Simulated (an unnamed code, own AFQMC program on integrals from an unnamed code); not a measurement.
# The fluorine atom (doublet): quantum Monte Carlo beside coupled cluster, cc-pVDZ, part 2 of 2

unnamed code, Gaussian basis, and an in-house AFQMC program on its integrals; all values are calculated; cc-pVDZ, frozen cores. Earlier steps stand in the parts before.

## (11) Full CI (quartet)

in.yaml reads:

```yaml
crystal:
  periodic: [false, false, false]
  atoms:
    - {symbol: F, position_ang: [0.000000, 0.000000, 0.000000]}
basis:
  gaussian: {orbitals: cc-pVDZ}
magnetization: {spin_polarized: false, initial_magnetization: 3}
correlation: {method: fci, electrons: outside_noble_gas}
```

Launch:

```bash
$ dft run in.yaml --threads 1 --pin off --events-out ev --progress --plain --max-ram 15360MiB --backend cuda --devices 0, --max-vram 18GiB
```

The program printed, shortened:

```text
Functional definition: HF
  name "HF"
  cite "Fock, Z. Phys. 61, 126 (1930) doi:10.1007/BF01340294"
  parent pbe
[...]
92 factors; integrals over basis functions are off by at most 2.8e-8 eV
[...]
mean field -2668.43467981 eV, -98.0631657529 hartree, gradient 3.4e-7 eV, S^2 3.750000; 9 other end points of the search recorded, 0 dependent functions left out
[...]
determinant -2668.43467981 eV, -98.0631657529 hartree, with singles and doubles -2672.40192592 eV, -98.2089593585 hartree
determinant -2666.85233900 eV, -98.0050158007 hartree, with singles and doubles -2670.37929693 eV, -98.1346291140 hartree
1 core orbitals not correlated: weight in the atoms' cores, before any rotation towards them, 1.000 or more for the frozen orbitals, at most 0.000 for the correlated occupied ones
reference -2668.43467981 eV, -98.0631657529 hartree; 5, 2 occupied and 8, 11 virtual orbitals, 92 factors
state -2672.93499233 eV, -98.2285491876 hartree
Total energy: -2672.93499233 eV, -98.2285491876 hartree
```

Run time: 12 s. Hardware: 1 × NVIDIA H100 80GB HBM3 with 1 thread of AMD EPYC 7R13 (Zen 3), shared host.

From the report: 12,564 determinants, symmetry B1u.

## (12) CCSDT(Q) on UHF

in.yaml reads:

```yaml
crystal:
  periodic: [false, false, false]
  atoms:
    - {symbol: F, position_ang: [0.000000, 0.000000, 0.000000]}
basis:
  gaussian: {orbitals: cc-pVDZ}
magnetization: {spin_polarized: true, initial_magnetization: 1}
correlation: {method: ccsdt_q, electrons: outside_noble_gas}
```

Launched as before.

The program printed, shortened:

```text
Functional definition: HF
  name "HF"
  cite "Fock, Z. Phys. 61, 126 (1930) doi:10.1007/BF01340294"
  parent pbe
[...]
92 factors; integrals over basis functions are off by at most 2.8e-8 eV
[...]
mean field -2704.13804716 eV, -99.3752403024 hartree, gradient 4.4e-7 eV, S^2 0.752006; 4 other end points of the search recorded, 0 dependent functions left out
1 core orbitals not correlated: weight in the atoms' cores, before any rotation towards them, 1.000 or more for the frozen orbitals, at most 0.000 for the correlated occupied ones
reference -2704.13804716 eV, -99.3752403024 hartree; 4, 3 occupied and 9, 10 virtual orbitals, 92 factors
second order -3.82592278 eV of doubles, -0.00000000 eV of singles
cycle   1  -4.06319670 eV  change   -2.4e-1 eV  update   2.1e-2
[...]
cycle   8  -4.14727270 eV  change   -1.8e-7 eV  update   7.8e-7
perturbative correction -0.00300659 eV, -0.0001104902 hartree
Total energy: -2708.28832645 eV, -99.5277602533 hartree
```

Run time: 3.4 s. Hardware: 1 × NVIDIA H100 80GB HBM3 with 1 thread of AMD EPYC 7R13 (Zen 3), shared host.

From the report: ⟨S²⟩ of the determinant 0.752 (pure doublet: 0.75); correlation -4.1503 eV; T1 0.002; largest double amplitude 0.05.

## (13) CCSDTQ on UHF

in.yaml: that of step 12 with these lines changed.

```diff
@@ -7,2 +7,2 @@
 magnetization: {spin_polarized: true, initial_magnetization: 1}
-correlation: {method: ccsdt_q, electrons: outside_noble_gas}
+correlation: {method: ccsdtq, electrons: outside_noble_gas}
```

Launched as before.

The program printed, shortened:

```text
Functional definition: HF
  name "HF"
  cite "Fock, Z. Phys. 61, 126 (1930) doi:10.1007/BF01340294"
  parent pbe
[...]
92 factors; integrals over basis functions are off by at most 2.8e-8 eV
[...]
mean field -2704.13804716 eV, -99.3752403024 hartree, gradient 4.4e-7 eV, S^2 0.752006; 4 other end points of the search recorded, 0 dependent functions left out
1 core orbitals not correlated: weight in the atoms' cores, before any rotation towards them, 1.000 or more for the frozen orbitals, at most 0.000 for the correlated occupied ones
reference -2704.13804716 eV, -99.3752403024 hartree; 4, 3 occupied and 9, 10 virtual orbitals, 92 factors
second order -3.82592278 eV of doubles, -0.00000000 eV of singles
cycle   1  -4.06319670 eV  change   -2.4e-1 eV  update   2.1e-2
[...]
cycle   9  -4.15041515 eV  change   -6.6e-9 eV  update   1.7e-7
Total energy: -2708.28846230 eV, -99.5277652458 hartree
```

Run time: 7 s. Hardware: 1 × NVIDIA H100 80GB HBM3 with 1 thread of AMD EPYC 7R13 (Zen 3), shared host.

From the report: ⟨S²⟩ of the determinant 0.752 (pure doublet: 0.75); correlation -4.1504 eV; T1 0.002; largest double amplitude 0.05.

## (14) Phaseless AFQMC, CISD trial on UHF

It reads the integrals that the CCSD(T) run on this determinant wrote.

Launch:

```bash
$ afqmc ham --method phaseless --trial cisd --walkers 4000 --populations 20 --least-time 60 --time-step 0.005 --steps-per-block 50 --equilibration-blocks 28 --max-blocks 4000 --target-error 0.0001 --factor-cut 1e-05 --start spin_pure --seed 8622 --release-times 0.24,0.5,1,1.5 --release-step 0.02 --release-every 3 --taylor-order 6
```

The program printed:

```text
orbitals 13  electrons 4 3  factors 70 of 71
reference energy -99.37524029 Eh
CCSD correlation -0.15144895 Eh in 7 cycles, weight of the determinant in the CISD state 0.9720
energy of the start -99.526673 Eh
 block  time / (1/Eh)  mean weight  energy / Eh
     1     0.250  0.9999  -99.526668
     2     0.500  0.9997  -99.527393
     3     0.750  1.0001  -99.527719
     4     1.000  1.0002  -99.527788
     5     1.250  0.9999  -99.527793
     6     1.500  0.9997  -99.527590
     7     1.750  1.0003  -99.527931
     8     2.000  0.9999  -99.527556
     9     2.250  1.0003  -99.527416
    10     2.500  0.9997  -99.527738
    11     2.750  0.9999  -99.527809
    12     3.000  0.9998  -99.527698
    13     3.250  1.0000  -99.527727
    14     3.500  1.0002  -99.527771
    15     3.750  0.9998  -99.527822
    16     4.000  0.9999  -99.528091
    17     4.250  1.0000  -99.527646
    18     4.500  0.9998  -99.527921
    19     4.750  0.9997  -99.527960
    20     5.000  0.9999  -99.528059
    21     5.250  1.0000  -99.527735
    22     5.500  1.0000  -99.527611
    23     5.750  1.0000  -99.528061
    24     6.000  0.9999  -99.527952
    25     6.250  0.9998  -99.527619
    26     6.500  1.0001  -99.528213
    27     6.750  1.0002  -99.527774
    28     7.000  1.0003  -99.527835
    29     7.250  0.9998  -99.527580
    30     7.500  1.0002  -99.527674
    31     7.750  0.9996  -99.527257
    32     8.000  1.0002  -99.527642
    33     8.250  0.9998  -99.527558
    34     8.500  0.9996  -99.527721
    35     8.750  0.9998  -99.527945
    36     9.000  0.9998  -99.527899
    37     9.250  1.0001  -99.527955
    38     9.500  1.0003  -99.527983
    39     9.750  1.0000  -99.527856
    40    10.000  0.9999  -99.527851
    41    10.250  0.9998  -99.527609
    42    10.500  1.0000  -99.527678
    43    10.750  1.0001  -99.527674
    44    11.000  1.0010  -99.527633
    45    11.250  1.0000  -99.527677
    46    11.500  1.0000  -99.527657
    47    11.750  0.9996  -99.527589
    48    12.000  1.0002  -99.527857
    49    12.250  1.0002  -99.527894
    50    12.500  1.0005  -99.527953
    51    12.750  1.0000  -99.527586
    52    13.000  1.0003  -99.527695
    53    13.250  1.0000  -99.527581
    54    13.500  0.9998  -99.524271
    55    13.750  1.0000  -99.527822
    56    14.000  0.9999  -99.527857
    57    14.250  1.0004  -99.527631
    58    14.500  0.9998  -99.527546
    59    14.750  0.9997  -99.527815
    60    15.000  1.0003  -99.527732
    61    15.250  1.0000  -99.527773
    62    15.500  0.9999  -99.527616
    63    15.750  1.0003  -99.527567
    64    16.000  0.9998  -99.527534
    65    16.250  1.0002  -99.527758
    66    16.500  1.0002  -99.527547
    67    16.750  0.9996  -99.527659
    68    17.000  1.0000  -99.527767
    69    17.250  1.0001  -99.527538
    70    17.500  1.0001  -99.527271
    71    17.750  0.9997  -99.527582
    72    18.000  0.9998  -99.527578
    73    18.250  0.9997  -99.527612
    74    18.500  1.0003  -99.527597
    75    18.750  1.0000  -99.528150
    76    19.000  0.9999  -99.528090
    77    19.250  0.9997  -99.527738
    78    19.500  1.0002  -99.527440
error from the spread of 20 populations
released: time / (1/Eh)  energy / Eh  error  mean overlap
  0.24  -99.527782  0.000037  1.0003
  0.50  -99.527780  0.000023  0.9992
  1.00  -99.527791  0.000020  0.9966
  1.50  -99.527748  0.000033  0.9978
energy -99.527630 +/- 0.000074 Eh
```

Hardware: 1 × NVIDIA H100 80GB HBM3 with 2 threads of AMD EPYC 7R13 (Zen 3), shared host.

Energy -2708.2848 ± 0.0020 eV. Caveats: constraint bias not in the error.

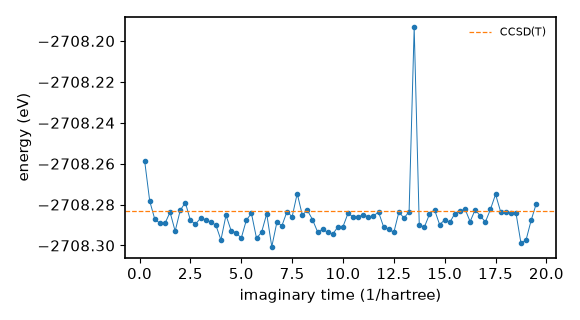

Block energies along the walk.

## (15) Phaseless AFQMC, single-determinant trial on UHF

It reads the integrals that the CCSD(T) run on this determinant wrote.

Launch:

```bash
$ afqmc ham --method phaseless --trial hf --walkers 4000 --populations 20 --least-time 40 --time-step 0.005 --steps-per-block 20 --equilibration-blocks 112 --max-blocks 4000 --target-error 0.00048 --factor-cut 1e-05 --start spin_pure --seed 80 --taylor-order 6
```

The program printed:

```text
orbitals 13  electrons 4 3  factors 70 of 71
reference energy -99.37524029 Eh
CCSD correlation -0.15144895 Eh in 7 cycles, weight of the determinant in the CISD state 0.9720
energy of the start -99.375302 Eh
 block  time / (1/Eh)  mean weight  energy / Eh
     1     0.100  1.0011  -99.440559
     2     0.200  1.0014  -99.479798
     3     0.300  1.0014  -99.496550
     4     0.400  1.0015  -99.510219
     5     0.500  1.0010  -99.517235
     6     0.600  1.0006  -99.522455
     7     0.700  1.0005  -99.526414
     8     0.800  1.0007  -99.532220
     9     0.900  1.0000  -99.525981
    10     1.000  1.0002  -99.524401
    15     1.500  1.0002  -99.526703
    22     2.200  0.9999  -99.529393
    29     2.900  0.9993  -99.525504
    36     3.600  1.0000  -99.532254
    43     4.300  1.0002  -99.525758
    50     5.000  0.9999  -99.529304
    57     5.700  0.9996  -99.527050
    64     6.400  0.9999  -99.528239
    71     7.100  0.9997  -99.527016
    78     7.800  1.0000  -99.529114
    85     8.500  0.9995  -99.529463
    92     9.200  1.0001  -99.533540
    99     9.900  0.9999  -99.525846
   106    10.600  0.9995  -99.524400
   113    11.300  0.9997  -99.524787
   120    12.000  0.9998  -99.527543
   127    12.700  1.0003  -99.525919
   134    13.400  0.9998  -99.520400
   141    14.100  1.0001  -99.528013
   148    14.800  1.0002  -99.527787
   155    15.500  0.9999  -99.532113
   162    16.200  0.9999  -99.529201
   169    16.900  1.0001  -99.524327
   176    17.600  1.0001  -99.525742
   183    18.300  1.0002  -99.530585
   190    19.000  1.0001  -99.531216
   197    19.700  1.0005  -99.525694
   204    20.400  1.0004  -99.524827
   211    21.100  1.0000  -99.525810
   218    21.800  0.9996  -99.526118
   225    22.500  1.0004  -99.524148
   232    23.200  0.9995  -99.524022
   239    23.900  1.0003  -99.524421
   246    24.600  1.0001  -99.534227
   253    25.300  1.0004  -99.528679
   260    26.000  0.9998  -99.523969
   267    26.700  1.0001  -99.527955
   274    27.400  1.0002  -99.527892
   281    28.100  0.9995  -99.529938
   288    28.800  1.0000  -99.523896
error from the spread of 20 populations
energy -99.526473 +/- 0.000461 Eh
```

Energy -2708.2533 ± 0.0125 eV. Caveats: constraint bias not in the error.

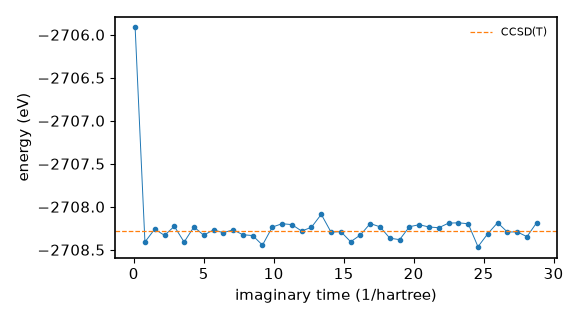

Block energies along the walk.

## (16) Free-projection AFQMC, CISD trial on UHF

It reads the integrals that the CCSD(T) run on this determinant wrote.

Launch:

```bash
$ afqmc ham --method free --trial cisd --walkers 4000 --time-step 0.03 --max-blocks 4000 --target-error 0.00019 --factor-cut 1e-05 --seed 2476 --times 0,0.3,0.6,1.2,1.8,2.4,3.6,4.8,6 --taylor-order 8
```

The program printed:

```text
orbitals 13  electrons 4 3  factors 70 of 71
reference energy -99.37524029 Eh
CCSD correlation -0.15144895 Eh in 7 cycles, weight of the determinant in the CISD state 0.9720
repeat  energy at the last time / Eh  error
    10  -99.527714  0.000077
    20  -99.527772  0.000053
    30  -99.527764  0.000044
time / (1/Eh)  energy / Eh  error  mean overlap
  0.00  -99.526692  0.000009  1.0288
  0.30  -99.527643  0.000012  1.0292
  0.60  -99.527753  0.000016  1.0286
  1.20  -99.527775  0.000014  1.0274
  1.80  -99.527748  0.000016  1.0266
  2.40  -99.527807  0.000020  1.0224
  3.60  -99.527789  0.000029  1.0195
  4.80  -99.527764  0.000033  1.0149
  6.00  -99.527773  0.000043  1.0248
energy -99.527773 +/- 0.000043 Eh
```

Hardware: 1 × NVIDIA H100 80GB HBM3 with 2 threads of AMD EPYC 7R13 (Zen 3), shared host.

Energy -2708.2887 ± 0.0012 eV. Caveats: remainder of the start not in the error.

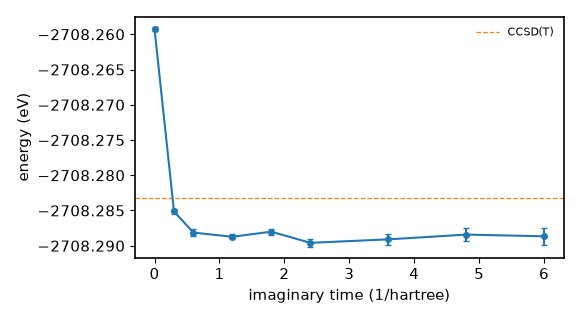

Energy against projection time, with error bars.

## (17) All levels side by side

The full CI on restricted orbitals is not used as the yardstick for these unrestricted rows.

On the UHF determinant, counted from CCSDTQ (a yardstick, not exact):

| level | energy (eV) | from CCSDTQ (kJ/mol) | statistical error (kJ/mol) |
| --- | --- | --- | --- |
| HF | -2704.1380 | +400.5 |  |
| MP2 | -2707.9639 | +31.3 |  |
| CCSD | -2708.2592 | +2.8 |  |
| CCSD(T) | -2708.2832 | +0.5 |  |
| CCSDT(Q) | -2708.2883 | 0.0 |  |
| CCSDTQ | -2708.2885 | 0.0 |  |
| Phaseless AFQMC, CISD trial, step 0.005, 4000 walkers | -2708.2848 | +0.4 | 0.2 |
| Phaseless AFQMC, single-determinant trial, step 0.005, 4000 walkers | -2708.2533 | +3.4 | 1.2 |
| Free-projection AFQMC, CISD trial, step 0.03, 4000 walkers | -2708.2887 | 0.0 | 0.1 |

The functionals' totals stand on their own zeros and serve differences with other points: PBE -2710.928 eV; r2SCAN -2712.598 eV; PBE0 -2711.225 eV; B3LYP -2713.699 eV; wB97M-V -2713.041 eV; B2PLYP -2711.912 eV.

## (18) Outcome

This closing draws on all 2 parts.

| quantity | value |
| --- | --- |
| CCSD(T) on UHF from CCSDTQ | +0.5 kJ/mol |
| Phaseless AFQMC, CISD trial on UHF from CCSDTQ | +0.4 ± 0.2 kJ/mol |
| Phaseless AFQMC, single-determinant trial on UHF from CCSDTQ | +3.4 ± 1.2 kJ/mol |
| Free-projection AFQMC, CISD trial on UHF from CCSDTQ | 0.0 ± 0.1 kJ/mol |

On UHF the phaseless walk with the CISD trial lies +0.4 kJ/mol from CCSDTQ, within three error bars. Free projection has no constraint; at the last time it gives 0.0 ± 0.1 kJ/mol, and from a start that isn't spin pure other spins can mix in. Error bars are statistical and leave out the constraint, the time step and what remains of the start.
